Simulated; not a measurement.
# Charge state +1 of Se_N in AlN (F-43m), part 2 of 2

One charge state (+1) of a substitutional impurity in AlN (F-43m), run in a cell of 54 host atoms with 1 N taken out and 1 Se put in.

Plane-wave PAW DFT, r2SCAN; relaxation and single points of a defect supercell at fixed charge in a uniform background.

So far: Starting point; Relaxation, r2SCAN.

### Step 3. Levels and charges at this geometry

Level of this step: plane-wave PAW DFT, r2SCAN; single point of a charged defect supercell on the structure relaxed with r2SCAN; PAW set soft_1.

The relaxed structure is kept and the sampling changed to a 2×2×2 shifted mesh. This run also reports how far each state near the gap is spread.

The sampling is now a 2×2×2 shifted mesh.

Input file qp1.point/input.yaml:

```yaml
crystal:
  checkpoint: "../qp1.relax.run"
  host: checkpoint
total_charge: 1
basis:
  ecutwfc: 500
  xc_grid: 2
hamiltonian:
  xc: r2scan
  pseudopotentials: { kind: paw, paw: { folder: soft_1 } }
kpoints:
  mp_grid: { grid: [2, 2, 2], shift: [0.5, 0.5, 0.5] }
scf:
  occupations: { method: fermi_dirac, width: 0.01 }
  max_iter: 60
output:
  forces: true
  eigenvalues: true
  charged_corrections:
    epsilon: 4.64
    static_epsilon: 8.51
    defect_position: [0.416667, 0.416667, 0.416667]
  eigenstates: { localisation: true }
  populations: true
  band_densities: [{ bands: [v1, v1] }, { bands: [c1, c1] }]
  write_density: true
  write_potential: true
  volumetric_format: npy
  elf: true
checkpoint:
  read: "../qp1.relax.run"
  write: "../qp1.point.run"
  compress: false
  write_wavefunctions: false
  write_every: 100000
```

Command:

```
$ dft run input.yaml --threads 4 --pin off --max-ram 7536MiB --backend cpu --events-out ev --progress --plain --runs-dir out
```

Numbers of over 12 decimals in the logs are rounded to 6 here.

The log of the run:

```text
[...]
Warning: at least one further symmetry operation maps every atom of the structure, as the run holds it, onto an atom to within 3.60e-5 (fractional), and is not used: no operation is sought that the atoms, as the run holds them, miss by more than 2.00e-5, [...]
crystal.checkpoint: the structure is that of <dir>, a `relax` run, at its step 8: its result, under r2scan at a charge of 1 e; 54 atoms read, 0 with a starting moment; crystal.structure_sha256 for this input is
[...]
Crystal: 54 atoms, lattice volume = 563.102 Å³
Basis set: ecut = 500 eV, 14331 PW (Γ), exchange–correlation on 144×144×144 points (8 copies of the dense FFT grid, shifted against one another)
Bands: 167, of which v1, the nominal top of the filled ones, is band 113 counted from 1 (112 counted from 0)
Symmetry: 1 space group operations
[...]
k-points: 4 of 8 (time reversal used)
[...]
SCF iter   7: F=-30166.325162 eV  HF=-30166.325162 eV  |F-HF|=1.85e-8  |Δ(HF+E_count)|=   5.99e-8  Δρ=1.90e-6  dr2=1.99e-8  dr2_τ=2.17e-9  ethr=4.42e-11  ⟨swp⟩=19.8  Hψ=5600  notcnv=0
SCF 1 converged in 7 iterations: F = -30166.325162 eV  dr2 = 1.99e-8
[...]
SCF converged after 7 iterations
Free energy (F): -30166.325162 eV
[...]
Internal energy: -30166.325162 eV  (E = F + TS)
E sigma→0 (E₀):  -30166.325162 eV
Fermi energy:    9.164428 eV
[...]
--- Forces (eV/Å), atoms counted from 1 ---
  atom   1  Al     0.03050696     0.03066395     0.03012626
  atom   2  N     -0.02415778    -0.02450501    -0.02541564
  [... 13 atoms left out ...]
  atom  16  N     -0.03674676    -0.03869818    -0.09799342
  [... 10 atoms left out ...]
  atom  27  Al     0.02881330     0.02865869     0.02824638
  atom  28  Se    -0.01131740    -0.01149388    -0.01182668
  atom  29  Al     0.06076258     0.05995724     0.02595867
  [... 2 atoms left out ...]
  atom  32  N     -0.09756104    -0.03904420    -0.03523909
  atom  33  Al     0.06126940     0.02512407     0.06182949
  atom  34  N     -0.04283658    -0.01603723    -0.04232209
  [... 9 atoms left out ...]
  atom  44  N     -0.03908635    -0.09703168    -0.03560645
  atom  45  Al     0.02640789     0.06074040     0.06091980
  atom  46  N     -0.01674426    -0.04307747    -0.04265921
  [... 8 atoms left out ...]
  max |Σ_I F_I| component: 2.98e-3 eV/Å
--- Charged-cell corrections in eV (Makov–Payne, q = +1.000 e, ε = 4.640 of the electrons, 8.510 with the ions) ---
[...]
E_corr1          = +0.542727  (monopole, q²α_M/2εL)
  F Makov-Payne    = n/a  (the rows are of the electrons' constant alone; dft place-levels tells what screens the charge)
[...]
--- Band table (eV) ---
[...]
[... further k-points left out ...]
--- Löwdin populations: 54 sites ---
  site symbol       q [e]
     0     Al      1.8772
     1      N      6.0290
  [... 13 atoms left out ...]
    15      N      6.0496
  [... 10 atoms left out ...]
    26     Al      1.9697
    27     Se     16.1335
    28     Al      1.9709
  [... 2 atoms left out ...]
    31      N      6.0496
    32     Al      1.9709
    33      N      6.0490
  [... 9 atoms left out ...]
    43      N      6.0496
    44     Al      1.9709
    45      N      6.0490
  [... 8 atoms left out ...]
  spilling = 0.007655 (of n_electrons = 226.000000)
--- Band densities, each state counted as filled ---
  window                                       electrons  max residual (eV)  cut levels
  bands: [v1, v1]                               2.000000            6.7e-10           1
  bands: [c1, c1]                               2.000000             2.0e-4           0
```

The job ended after 46 s (4 threads of Arm Neoverse V1, shared host; peak memory 2.6 GiB).

Reading the cycles: dr2 is the Hartree energy of the density residual (eV), the measure of convergence; HF is the Harris–Foulkes estimate of the energy, which meets the free energy F at convergence.

Under r2SCAN at a 2×2×2 shifted mesh the largest force component on this structure is 0.10 eV/Å.

From eigenstates.tsv, first k-point; energies on the run's zero. The participation number counts the atoms that a state is spread over, of 54; bands count from 0.

```csv
spin,band,energy (eV),occupation,participation,largest share on,share
both,107,6.674,2.00,27.9,N18,0.09
both,108,6.796,2.00,14.1,Se28,0.19
both,109,6.883,2.00,23.2,N52,0.08
both,110,6.883,2.00,23.2,N36,0.08
both,111,7.133,2.00,12.4,Se28,0.18
both,112,7.133,2.00,12.4,Se28,0.18
both,113,11.715,0.00,39.2,Al27,0.06
both,114,11.953,0.00,41.9,Al45,0.06
both,115,11.953,0.00,41.9,Al29,0.05
both,116,12.341,0.00,42.9,Al27,0.06
both,117,12.747,0.00,40.5,Al33,0.06
```

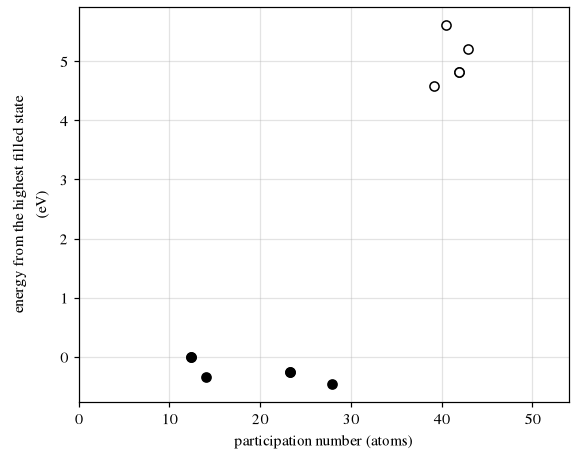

States next to the filling edge at the first k-point: energy against spread. Filled marks are occupied, open marks empty.

Under r2SCAN at the first k-point of a 2×2×2 shifted mesh, the highest filled state is spread over 12 of 54 atoms, and the lowest empty one, 4.58 eV above it, is spread over 39 of 54 atoms.

Löwdin populations of the atoms near the centre, and their excess over far atoms of the same element, which can also hold differences between inequivalent host sites (the log counts sites from 0):

```csv
atom,distance from the centre (Å),electrons,excess
Se28,0.01,16.134,-
Al33,2.23,1.971,0.087
Al45,2.23,1.971,0.087
Al29,2.23,1.971,0.087
Al27,2.24,1.970,0.086
N32,3.13,6.050,0.012
N16,3.13,6.050,0.012
N34,3.13,6.049,0.011
```

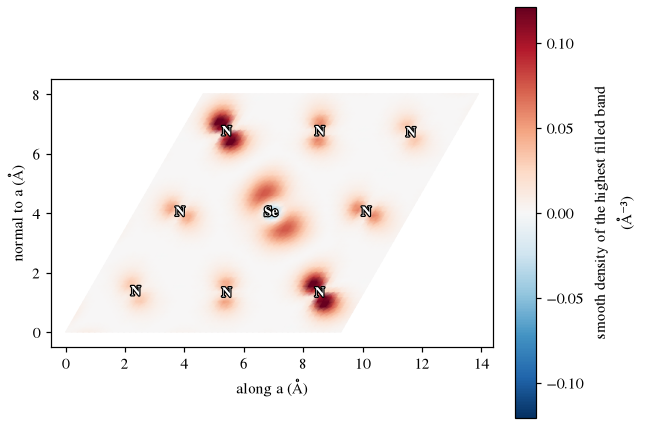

Smooth density of the highest filled band in the ac plane at fractional y = 0.417, through the centre, with atoms of N and Se within 0.45 Å of it.

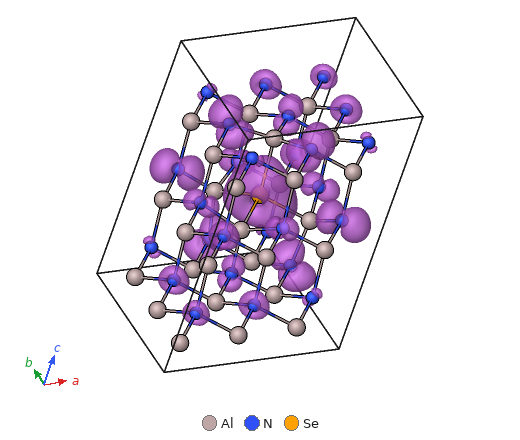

Surfaces of smooth density of the highest filled band = ±0.018 Å⁻³, which hold about 50 % of the integral of its size. The two colours are the two signs.

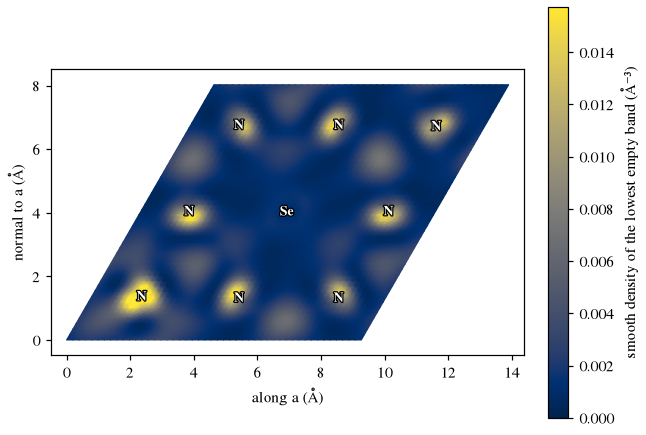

Smooth density of the lowest empty band in the ac plane at fractional y = 0.417, through the centre, with atoms of N and Se within 0.45 Å of it.

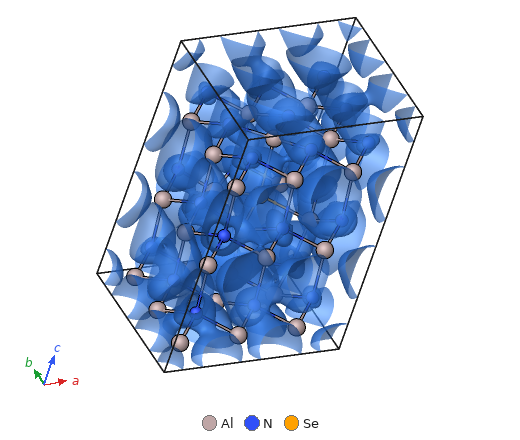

Surface of smooth density of the lowest empty band = 0.0036 Å⁻³, which holds about 70 % of the integral of its size.

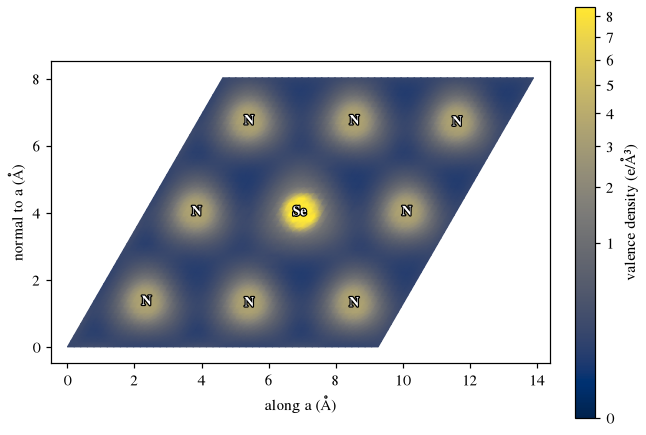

Valence density in the ac plane at fractional y = 0.417, through the centre, with atoms of N and Se within 0.45 Å of it. It is the smooth field of the valence electrons, not physical close to the nuclei. The colour scale is stretched toward low values.

From the caveats of place-levels on the r2SCAN run of this state at a 2×2×2 shifted mesh, each cut to its opening words:

- charge +1: it parts from the run at its places by a charge that spreads by about 2.3 Å along one vector (1.3 Å or more is wide), by its potential at epsilon 4.64, taken [...]

### Step 4. Outcome

```yaml
charge: +1
total_moment: none, the run has no spin polarisation
energy_gained_in_the_first_finished_relaxation_of_this_state_as_set_up: 9.01 eV, from the randomly displaced start
largest_displacement_from_the_ideal_sites: 0.35 Å
neighbours_of_se28: Al 2.23, Al 2.23, Al 2.23, Al 2.24, N 3.13, N 3.13, N 3.13, N 3.13, N 3.13, N 3.13, N 3.13, N 3.13, N 3.13, N 3.14 Å
move_of_se28_off_its_site: 0.00 Å
highest_filled_state_at_the_first_k_point: spread over 12 of 54 atoms
lowest_empty_state_at_the_first_k_point: 4.58 eV above it, spread over 39 of 54 atoms
```

At charge +1 the cell relaxes by 9.01 eV from its start (a figure that depends in part on that start) in its first finished relaxation; after the last one (r2SCAN) atoms stand up to 0.35 Å from the ideal sites; at the first k-point the highest filled state is spread over 12 of 54 atoms and the lowest empty one lies 4.58 eV above it. place-levels (r2SCAN) holds charge +1 at 0 μB, and puts (+1/0) at 3.76 eV above the valence top, with a gap of 3.92 eV. The energy fell by 9.011 eV from the randomly displaced start; against the sites as typed, Al27 ends farthest off, by 0.35 Å, once the mean shift is taken out. Against a neutral run at the same places, place-levels reads the difference in charge as wide (2.32 Å where it is widest against the cell, wide from 1.31 Å); the carrier so read can be that of either run. Keep in mind: r2SCAN makes the gap too small and tends to spread out bound carriers.

[Logs are printed without paths, hosts, clocks, repeated set-up lines and the standing remarks that a program may print on its own settings, such as how far it seeks lower states.]

[Hosts, paths, dates, database ids (printed as entryN), source tags and the programs' standing remarks are cut or masked in the printed files.]

[A defect's name tells the site on which it was built; relaxed atoms can leave that site.]

[For some hosts the program warned that the k-mesh of the response run may be too coarse for force constants and the static dielectric constant; such warnings are not shown here.]
